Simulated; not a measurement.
# SiGeHO (quartet): correlated methods under varied settings

Aim: run SiGeHO (quartet) at one geometry under a spread of methods and options, and see what each costs and gives.

Method: the settings change from run to run; program: unnamed code, Gaussian basis.

20 further runs of the same task are left out: 8 that didn't finish, 12 set aside as unsound or not needed. Runs told in other sessions of the task aren't counted.

### 1 The system

The geometry is a PBE0/def2-TZVP stationary point (not a proven minimum) of the parent state, kept for this charge and spin. No spin-orbit coupling is included. The filled d shell of Ge may be among the frozen orbitals whatever the setting's name suggests.

4 atoms, charge 0, spin multiplicity 4.

Atoms are counted from 1 here; the program's logs count them from 0.

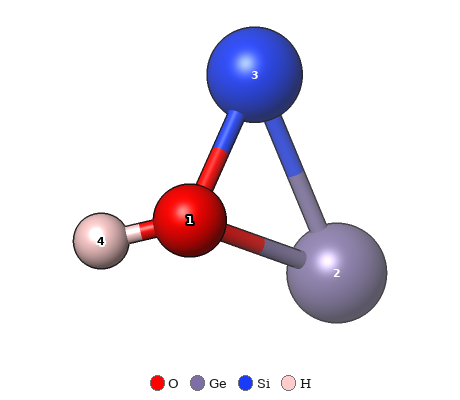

The structure; oxygen red, germanium purple, silicon blue, hydrogen pink; atoms are numbered from 1 in the order of the file.

### 2 CCSDT on UHF/STO-3G

in.yaml

```yaml
crystal:
  periodic: [false, false, false]
  atoms:
    - {symbol: O, position_ang: [0.093715, -1.138331, 0.921655]}
    - {symbol: Ge, position_ang: [-0.008184, 0.055836, -0.797363]}
    - {symbol: Si, position_ang: [-0.012828, 0.568824, 1.494196]}
    - {symbol: H, position_ang: [-0.540319, -1.804678, 1.199745]}
basis:
  gaussian: {orbitals: STO-3G}
magnetization: {spin_polarized: true, initial_magnetization: 3}
correlation: {method: ccsdt, electrons: outside_noble_gas}
accuracy: high
scf: {lower_state_search: light}
output: {forces: true}
```

Command:

```console
$ dft run in.yaml --threads 1 --pin off --events-out ev --progress --plain --max-ram 2393MiB
```

The log of the run:

```text
Functional definition: HF
  name "HF"
  cite "Fock, Z. Phys. 61, 126 (1930) doi:10.1007/BF01340294"
  parent pbe
  exchange = exact_x
  correlation = 0
534 factors; integrals over basis functions are off by at most 1.1e-8 eV
mean field evaluation 1: about -65620.0062 eV, gradient 1.4e1 eV
mean field evaluation 2: about -65620.1475 eV, gradient 1.4e1 eV
mean field evaluation 4: about -65622.5381 eV, gradient 3.0e0 eV
mean field evaluation 8: about -65623.9612 eV, gradient 1.2e0 eV
mean field evaluation 16: about -65624.0720 eV, gradient 1.4e-6 eV
mean field evaluation 32: about -65621.8399 eV, gradient 4.2e-1 eV
mean field evaluation 64: about -65620.3006 eV, gradient 2.1e0 eV
mean field evaluation 96: about -65620.3035 eV, gradient 3.7e-3 eV
mean field evaluation 128: about -65619.3518 eV, gradient 2.7e-1 eV
mean field -65624.07196364 eV, -2411.6401630701 hartree, gradient 2.9e-8 eV, S^2 3.788280; 2 other end points of the search recorded, 0 dependent functions left out
determinant -65624.07196364 eV, -2411.6401630701 hartree, with singles and doubles -65626.73502912 eV, -2411.7380289215 hartree
determinant -65621.88750640 eV, -2411.5598857473 hartree, with singles and doubles -65624.93348431 eV, -2411.6718233709 hartree
20 core orbitals not correlated, not the lowest: weight in the atoms' cores, before any rotation towards them, 0.735 or more for the frozen orbitals, at most 0.315 for the correlated occupied ones
reference -65624.07196364 eV, -2411.6401630701 hartree; 9, 6 occupied and 4, 7 virtual orbitals, 534 factors
second order -2.07646275 eV of doubles, -0.00000000 eV of singles
cycle   1  -2.34323486 eV  change   -2.7e-1 eV  update   9.7e-2
cycle   2  -2.60388491 eV  change   -2.6e-1 eV  update   4.9e-2
cycle   3  -2.79451716 eV  change   -1.9e-1 eV  update   2.9e-2
cycle   4  -2.80653863 eV  change   -1.2e-2 eV  update   1.0e-2
cycle   5  -2.80865143 eV  change   -2.1e-3 eV  update   6.4e-3
cycle   6  -2.81215515 eV  change   -3.5e-3 eV  update   2.9e-3
cycle   7  -2.81282091 eV  change   -6.7e-4 eV  update   1.7e-3
cycle   8  -2.81224201 eV  change    5.8e-4 eV  update   1.1e-3
cycle   9  -2.81246278 eV  change   -2.2e-4 eV  update   7.0e-4
cycle  10  -2.81261411 eV  change   -1.5e-4 eV  update   4.5e-4
cycle  11  -2.81268074 eV  change   -6.7e-5 eV  update   2.8e-4
cycle  12  -2.81267613 eV  change    4.6e-6 eV  update   1.6e-4
cycle  13  -2.81264290 eV  change    3.3e-5 eV  update   9.1e-5
cycle  14  -2.81267916 eV  change   -3.6e-5 eV  update   5.2e-5
cycle  15  -2.81269922 eV  change   -2.0e-5 eV  update   2.8e-5
cycle  16  -2.81272054 eV  change   -2.1e-5 eV  update   1.7e-5
cycle  17  -2.81271909 eV  change    1.5e-6 eV  update   1.1e-5
cycle  18  -2.81271437 eV  change    4.7e-6 eV  update   7.2e-6
cycle  19  -2.81271353 eV  change    8.4e-7 eV  update   4.2e-6
cycle  20  -2.81271280 eV  change    7.3e-7 eV  update   2.6e-6
cycle  21  -2.81271431 eV  change   -1.5e-6 eV  update   1.7e-6
cycle  22  -2.81271570 eV  change   -1.4e-6 eV  update   1.2e-6
cycle  23  -2.81271576 eV  change   -5.2e-8 eV  update   8.4e-7
cycle  24  -2.81271596 eV  change   -2.0e-7 eV  update   6.0e-7
cycle  25  -2.81271588 eV  change    8.1e-8 eV  update   4.5e-7
cycle  26  -2.81271595 eV  change   -7.8e-8 eV  update   3.0e-7
cycle  27  -2.81271603 eV  change   -7.5e-8 eV  update   1.7e-7
cycle  28  -2.81271596 eV  change    6.8e-8 eV  update   1.1e-7
cycle  29  -2.81271595 eV  change    1.6e-8 eV  update   7.4e-8
cycle  30  -2.81271594 eV  change    1.6e-9 eV  update   5.1e-8
cycle  31  -2.81271593 eV  change    1.4e-8 eV  update   3.5e-8
cycle  32  -2.81271596 eV  change   -2.8e-8 eV  update   8.7e-8
cycle  33  -2.81271596 eV  change   -6.1e-9 eV  update   4.1e-8
cycle  34  -2.81271596 eV  change   -1.6e-9 eV  update   2.1e-8
cycle  35  -2.81271596 eV  change   6.6e-10 eV  update   1.1e-8
cycle  36  -2.81271596 eV  change    1.1e-9 eV  update   5.9e-9
cycle  37  -2.81271596 eV  change   7.0e-11 eV  update   3.3e-9
cycle  38  -2.81271596 eV  change  -1.3e-10 eV  update   1.8e-9
the calculation of the forces begins
Total energy: -65626.88467960 eV, -2411.7435284752 hartree
Atom 0 at     0.093715    -1.138331     0.921655 Å, force     3.370437     3.102639    -2.181663 eV/Å
Atom 1 at    -0.008184     0.055836    -0.797363 Å, force    -0.212569    -1.479824    -0.007175 eV/Å
Atom 2 at    -0.012828     0.568824     1.494196 Å, force    -0.191216     0.411059     1.550741 eV/Å
Atom 3 at    -0.540319    -1.804678     1.199745 Å, force    -2.966652    -2.033874     0.638098 eV/Å
Dipole moment:    -0.204495    -0.270653     0.257486 e Å
```

Wall time 6.5 s (1 thread of Arm Neoverse V1, shared host).

From the report: ⟨S²⟩ of the determinant 3.788 (pure quartet: 3.75); correlation -2.8127 eV; T1 0.023; largest double amplitude 0.07.

### 3 CCSD(T) on ROHF/cc-pVDZ

in.yaml

```yaml
crystal:
  periodic: [false, false, false]
  atoms:
    - {symbol: O, position_ang: [0.093715, -1.138331, 0.921655]}
    - {symbol: Ge, position_ang: [-0.008184, 0.055836, -0.797363]}
    - {symbol: Si, position_ang: [-0.012828, 0.568824, 1.494196]}
    - {symbol: H, position_ang: [-0.540319, -1.804678, 1.199745]}
basis:
  gaussian: {orbitals: cc-pVDZ}
magnetization: {spin_polarized: false, initial_magnetization: 3}
correlation: {method: ccsd_t, electrons: outside_noble_gas}
scf: {lower_state_search: off}
```

Same command.

The log of the run:

```text
Functional definition: HF
  name "HF"
  cite "Fock, Z. Phys. 61, 126 (1930) doi:10.1007/BF01340294"
  parent pbe
  exchange = exact_x
  correlation = 0
these checks for a lower state are left out or cut short: stability, starts, cluster_reference, orbital_swaps, neighbouring_geometries, increment
685 factors; integrals over basis functions are off by at most 1.0e-3 eV
mean field evaluation 1: about -66381.9965 eV, gradient 3.1e1 eV
mean field evaluation 2: about -66382.0041 eV, gradient 3.1e1 eV
mean field evaluation 4: about -66384.3825 eV, gradient 2.8e0 eV
mean field evaluation 8: about -66384.7031 eV, gradient 1.0e0 eV
mean field evaluation 16: about -66385.8008 eV, gradient 5.4e-4 eV
mean field -66385.80075693 eV, -2439.6331799054 hartree, gradient 2.1e-6 eV, S^2 3.750000; 0 other end points of the search recorded, 0 dependent functions left out
20 core orbitals not correlated: weight in the atoms' cores, before any rotation towards them, 0.998 or more for the frozen orbitals, at most 0.002 for the correlated occupied ones
reference -66385.80075693 eV, -2439.6331799054 hartree; 9, 6 occupied and 35, 38 virtual orbitals, 685 factors
second order -8.62856285 eV of doubles, -0.12434369 eV of singles
cycle   1  -9.10872957 eV  change   -3.5e-1 eV  update   9.7e-2
cycle   2  -9.42376339 eV  change   -3.2e-1 eV  update   3.3e-2
cycle   3  -9.51118048 eV  change   -8.7e-2 eV  update   1.9e-2
cycle   4  -9.50947043 eV  change    1.7e-3 eV  update   6.7e-3
cycle   5  -9.51141701 eV  change   -1.9e-3 eV  update   3.8e-3
cycle   6  -9.51156440 eV  change   -1.5e-4 eV  update   1.9e-3
cycle   7  -9.51103199 eV  change    5.3e-4 eV  update   9.7e-4
cycle   8  -9.51132799 eV  change   -3.0e-4 eV  update   5.7e-4
cycle   9  -9.51149115 eV  change   -1.6e-4 eV  update   3.8e-4
cycle  10  -9.51135070 eV  change    1.4e-4 eV  update   2.6e-4
cycle  11  -9.51147641 eV  change   -1.3e-4 eV  update   1.7e-4
cycle  12  -9.51143816 eV  change    3.8e-5 eV  update   1.0e-4
cycle  13  -9.51146397 eV  change   -2.6e-5 eV  update   5.4e-5
cycle  14  -9.51144088 eV  change    2.3e-5 eV  update   3.2e-5
cycle  15  -9.51142843 eV  change    1.2e-5 eV  update   1.7e-5
perturbative correction -0.29436034 eV, -0.0108175429 hartree
Total energy: -66395.60654570 eV, -2439.9935359958 hartree
Checks for a lower state left out: stability, starts, cluster_reference, orbital_swaps, neighbouring_geometries, increment
```

It took 3.7 s on 1 thread of Arm Neoverse V1, shared host.

From the report: correlation -9.8058 eV; T1 0.025; largest double amplitude 0.05.

### 4 CCSD(T) on UHF/6-31G

in.yaml: that of step 3 with these lines changed.

```diff
@@ -8,5 +8,4 @@
 basis:
-  gaussian: {orbitals: cc-pVDZ}
-magnetization: {spin_polarized: false, initial_magnetization: 3}
-correlation: {method: ccsd_t, electrons: outside_noble_gas}
-scf: {lower_state_search: off}
+  gaussian: {orbitals: 6-31G}
+magnetization: {spin_polarized: true, initial_magnetization: 3}
+correlation: {method: ccsd_t, electrons: valence}
```

Launched as before.

The log of the run:

```text
Functional definition: HF
  name "HF"
  cite "Fock, Z. Phys. 61, 126 (1930) doi:10.1007/BF01340294"
  parent pbe
  exchange = exact_x
  correlation = 0
497 factors; integrals over basis functions are off by at most 2.9e-4 eV
mean field evaluation 1: about -66372.1749 eV, gradient 2.1e1 eV
mean field evaluation 2: about -66372.2477 eV, gradient 2.1e1 eV
mean field evaluation 4: about -66374.3505 eV, gradient 2.3e0 eV
mean field evaluation 8: about -66374.6484 eV, gradient 5.8e-1 eV
mean field evaluation 16: about -66376.0396 eV, gradient 2.3e-1 eV
mean field evaluation 32: about -66374.6740 eV, gradient 4.9e-1 eV
mean field evaluation 64: about -66374.7792 eV, gradient 8.3e-1 eV
mean field evaluation 96: about -66374.6647 eV, gradient 1.6e-1 eV
mean field evaluation 128: about -66373.7009 eV, gradient 1.3e-1 eV
mean field evaluation 160: about -66376.0412 eV, gradient 9.8e-2 eV
mean field evaluation 192: about -66373.4574 eV, gradient 3.6e0 eV
mean field evaluation 224: about -66371.9314 eV, gradient 2.9e-1 eV
mean field evaluation 256: about -66372.3787 eV, gradient 3.7e-1 eV
mean field evaluation 288: about -66371.3986 eV, gradient 4.3e-2 eV
mean field evaluation 320: about -66374.6683 eV, gradient 9.6e-6 eV
mean field -66376.04163665 eV, -2439.2745388498 hartree, gradient 1.1e-6 eV, S^2 3.802588; 7 other end points of the search recorded, 0 dependent functions left out
determinant -66376.04163665 eV, -2439.2745388498 hartree, with singles and doubles -66385.45252245 eV, -2439.6203825241 hartree
determinant -66374.66831713 eV, -2439.2240702886 hartree, with singles and doubles -66384.46211882 eV, -2439.5839858622 hartree
determinant -66373.70107115 eV, -2439.1885246544 hartree, with singles and doubles -66383.44096843 eV, -2439.5464592772 hartree
determinant -66372.61099010 eV, -2439.1484649145 hartree, with singles and doubles -66382.55711308 eV, -2439.5139781925 hartree
15 core orbitals not correlated: weight in the atoms' cores, before any rotation towards them, 1.000 or more for the frozen orbitals, at most 0.000 for the correlated occupied ones
reference -66376.04163665 eV, -2439.2745388498 hartree; 14, 11 occupied and 24, 27 virtual orbitals, 497 factors
second order -9.26628085 eV of doubles, -0.00000000 eV of singles
cycle   1  -9.41110425 eV  change   -2.2e-4 eV  update   1.7e-3
cycle   2  -9.41162793 eV  change   -5.2e-4 eV  update   1.3e-3
cycle   3  -9.41149480 eV  change    1.3e-4 eV  update   6.5e-4
cycle   4  -9.41163773 eV  change   -1.4e-4 eV  update   3.7e-4
cycle   5  -9.41223542 eV  change   -6.0e-4 eV  update   2.3e-4
cycle   6  -9.41232031 eV  change   -8.5e-5 eV  update   1.8e-4
cycle   7  -9.41205299 eV  change    2.7e-4 eV  update   1.1e-4
cycle   8  -9.41204340 eV  change    9.6e-6 eV  update   3.7e-5
cycle   9  -9.41205233 eV  change   -8.9e-6 eV  update   2.2e-5
perturbative correction -0.16580472 eV, -0.0060932112 hartree
Total energy: -66385.61949370 eV, -2439.6265186044 hartree
```

It took 11 s on 1 thread of Arm Neoverse V1, shared host.

From the report: ⟨S²⟩ of the determinant 3.803 (pure quartet: 3.75); correlation -9.5779 eV; T1 0.017; largest double amplitude 0.06.

### 5 BCCD/cc-pVDZ

in.yaml: that of step 4 with these lines changed.

```diff
@@ -8,4 +8,6 @@
 basis:
-  gaussian: {orbitals: 6-31G}
+  gaussian: {orbitals: cc-pVDZ}
 magnetization: {spin_polarized: true, initial_magnetization: 3}
-correlation: {method: ccsd_t, electrons: valence}
+hamiltonian: {xc: {name: B3LYP}}
+correlation: {method: bccd, electrons: outside_noble_gas}
+scf: {omitted_lower_state_checks: [cluster_reference]}
```

Launched as before.

The log of the run:

```text
Functional definition: B3LYP
  name "B3LYP"
  cite "Stephens, Devlin, Chabalowski & Frisch, J. Phys. Chem. 98, 11623 (1994) doi:10.1021/j100096a001"
  cite "Becke, Phys. Rev. A 38, 3098 (1988) doi:10.1103/PhysRevA.38.3098"
  cite "Lee, Yang & Parr, Phys. Rev. B 37, 785 (1988) doi:10.1103/PhysRevB.37.785"
  cite "Vosko, Wilk & Nusair, Can. J. Phys. 58, 1200 (1980) doi:10.1139/p80-159"
  parameter a0 = 0.2
  parameter ax = 0.72
  parameter ac = 0.81
  exchange = (1 - a0 - ax)*slater_x + ax*b88_x + a0*exact_x
  correlation = (1 - ac)*vwn_rpa_c + ac*lyp_c
these checks for a lower state are left out or cut short: cluster_reference
685 factors; integrals over basis functions are off by at most 1.0e-3 eV
mean field evaluation 1: about -66451.6551 eV, gradient 3.6e1 eV
mean field evaluation 2: about -66451.7008 eV, gradient 3.6e1 eV
mean field evaluation 4: about -66456.0657 eV, gradient 6.6e0 eV
mean field evaluation 8: about -66456.9935 eV, gradient 1.7e0 eV
mean field evaluation 16: about -66457.1454 eV, gradient 2.0e-2 eV
mean field evaluation 32: about -66457.0554 eV, gradient 8.6e-1 eV
mean field -66457.14543055 eV, -2442.2550483017 hartree, gradient 2.0e-6 eV, S^2 3.759153; 3 other end points of the search recorded, 0 dependent functions left out
20 core orbitals not correlated: weight in the atoms' cores, before any rotation towards them, 0.998 or more for the frozen orbitals, at most 0.002 for the correlated occupied ones
reference -66385.36975310 eV, -2439.6173408065 hartree; 9, 6 occupied and 35, 38 virtual orbitals, 685 factors
second order -9.01528247 eV of doubles, -0.34802099 eV of singles
cycle   1  -9.27874944 eV  change    7.7e-2 eV  update   1.0e-1
cycle   2  -9.57583654 eV  change   -3.0e-1 eV  update   4.6e-2
cycle   3  -9.68650166 eV  change   -1.1e-1 eV  update   1.7e-2
cycle   4  -9.69711449 eV  change   -1.1e-2 eV  update   5.8e-3
cycle   5  -9.69829930 eV  change   -1.2e-3 eV  update   2.7e-3
cycle   6  -9.69876510 eV  change   -4.7e-4 eV  update   1.3e-3
cycle   7  -9.69853997 eV  change    2.3e-4 eV  update   6.8e-4
cycle   8  -9.69860063 eV  change   -6.1e-5 eV  update   3.8e-4
cycle   9  -9.69870293 eV  change   -1.0e-4 eV  update   2.5e-4
cycle  10  -9.69862488 eV  change    7.8e-5 eV  update   1.7e-4
cycle  11  -9.69868175 eV  change   -5.7e-5 eV  update   1.2e-4
cycle  12  -9.69865845 eV  change    2.3e-5 eV  update   7.1e-5
cycle  13  -9.69867945 eV  change   -2.1e-5 eV  update   4.5e-5
cycle  14  -9.69869153 eV  change   -1.2e-5 eV  update   2.8e-5
cycle  15  -9.69868019 eV  change    1.1e-5 eV  update   1.7e-5
Total energy: -66395.06843328 eV, -2439.9737607294 hartree
Checks for a lower state left out: cluster_reference
```

Wall time 12 s (1 thread of Arm Neoverse V1, shared host).

From the report: ⟨S²⟩ of the determinant 3.759 (pure quartet: 3.75); correlation -9.6987 eV; largest double amplitude 0.05.

### 6 MRCISD+Q(7,7)/STO-3G

in.yaml

```yaml
crystal:
  periodic: [false, false, false]
  atoms:
    - {symbol: O, position_ang: [0.093715, -1.138331, 0.921655]}
    - {symbol: Ge, position_ang: [-0.008184, 0.055836, -0.797363]}
    - {symbol: Si, position_ang: [-0.012828, 0.568824, 1.494196]}
    - {symbol: H, position_ang: [-0.540319, -1.804678, 1.199745]}
basis:
  gaussian: {orbitals: STO-3G, point_charges: [{charge: -0.50, position_ang: [4.298, 0.847, -0.799]}]}
magnetization: {spin_polarized: false, initial_magnetization: 3}
correlation: {method: fic_mrcisd_q, electrons: outside_noble_gas, active_space: {window: {electrons: 7, orbitals: 7}}}
```

Same command.

The log of the run:

```text
Functional definition: HF
  name "HF"
  cite "Fock, Z. Phys. 61, 126 (1930) doi:10.1007/BF01340294"
  parent pbe
  exchange = exact_x
  correlation = 0
357 factors; integrals over basis functions are off by at most 4.5e-5 eV
mean field evaluation 1: about -65622.3022 eV, gradient 1.5e1 eV
mean field evaluation 2: about -65622.3745 eV, gradient 1.5e1 eV
mean field evaluation 4: about -65623.7860 eV, gradient 1.6e0 eV
mean field evaluation 8: about -65623.8608 eV, gradient 2.2e-3 eV
mean field evaluation 16: about -65623.8143 eV, gradient 1.1e0 eV
mean field -65623.86049677 eV, -2411.6323918059 hartree, gradient 1.5e-6 eV, S^2 3.750000; 1 other end points of the search recorded, 0 dependent functions left out
reference -65623.86049677 eV, -2411.6323918059 hartree; 29, 26 occupied and 4, 7 virtual orbitals, 357 factors
state -65624.93466285 eV, -2411.6718666813 hartree
contracted CI cycle   1: correlation 0.00000000 eV, 0.0000000000 hartree, residual 7.83e0 eV
contracted CI cycle   2: correlation -1.56547408 eV, -0.0575301113 hartree, residual 2.23e0 eV
contracted CI cycle   3: correlation -1.70688118 eV, -0.0627267265 hartree, residual 7.31e-1 eV
contracted CI cycle   4: correlation -1.72250771 eV, -0.0633009908 hartree, residual 3.27e-1 eV
contracted CI cycle   5: correlation -1.72579251 eV, -0.0634217051 hartree, residual 1.44e-1 eV
contracted CI cycle   6: correlation -1.72647584 eV, -0.0634468167 hartree, residual 7.08e-2 eV
contracted CI cycle   7: correlation -1.72663154 eV, -0.0634525388 hartree, residual 3.10e-2 eV
contracted CI cycle   8: correlation -1.72665737 eV, -0.0634534881 hartree, residual 1.24e-2 eV
contracted CI cycle   9: correlation -1.72666130 eV, -0.0634536324 hartree, residual 5.17e-3 eV
contracted CI cycle  10: correlation -1.72666198 eV, -0.0634536575 hartree, residual 2.06e-3 eV
contracted CI cycle  11: correlation -1.72666209 eV, -0.0634536616 hartree, residual 7.50e-4 eV
state -65624.93466285 eV, -2411.6718666813 hartree; corrected -65626.77784871 eV, -2411.7396025123 hartree
state -65624.82662716 eV, -2411.6678964429 hartree
contracted CI cycle   1: correlation 0.00000000 eV, 0.0000000000 hartree, residual 8.66e0 eV
contracted CI cycle   2: correlation -1.71283104 eV, -0.0629453796 hartree, residual 2.22e0 eV
contracted CI cycle   3: correlation -1.83776985 eV, -0.0675367962 hartree, residual 7.56e-1 eV
contracted CI cycle   4: correlation -1.85026746 eV, -0.0679960751 hartree, residual 2.48e-1 eV
contracted CI cycle   5: correlation -1.85170035 eV, -0.0680487327 hartree, residual 8.06e-2 eV
contracted CI cycle   6: correlation -1.85186917 eV, -0.0680549366 hartree, residual 2.69e-2 eV
contracted CI cycle   7: correlation -1.85188800 eV, -0.0680556288 hartree, residual 1.02e-2 eV
contracted CI cycle   8: correlation -1.85189035 eV, -0.0680557152 hartree, residual 3.56e-3 eV
contracted CI cycle   9: correlation -1.85189063 eV, -0.0680557255 hartree, residual 1.17e-3 eV
state -65624.82662716 eV, -2411.6678964429 hartree; corrected -65626.78942616 eV, -2411.7400279758 hartree
state -65624.82662716 eV, -2411.6678964429 hartree; corrected -65626.78942616 eV, -2411.7400279758 hartree
WARN: the results are in doubt because another end's mean lies 0.108 eV lower, and its corrected mean 0.012 eV higher
Total energy: -65626.78942616 eV, -2411.7400279758 hartree
In doubt: another end's mean lies 0.108 eV lower, and its corrected mean 0.012 eV higher
```

It took 4.6 s on 1 thread of Arm Neoverse V1, shared host.

From the report: 441 determinants; active occupations 1.97, 1.96, 1.00, 1.00, 1.00, 0.04, 0.03. The program marks this result as in doubt; its last lines say why.

[end of part 1 of 2]
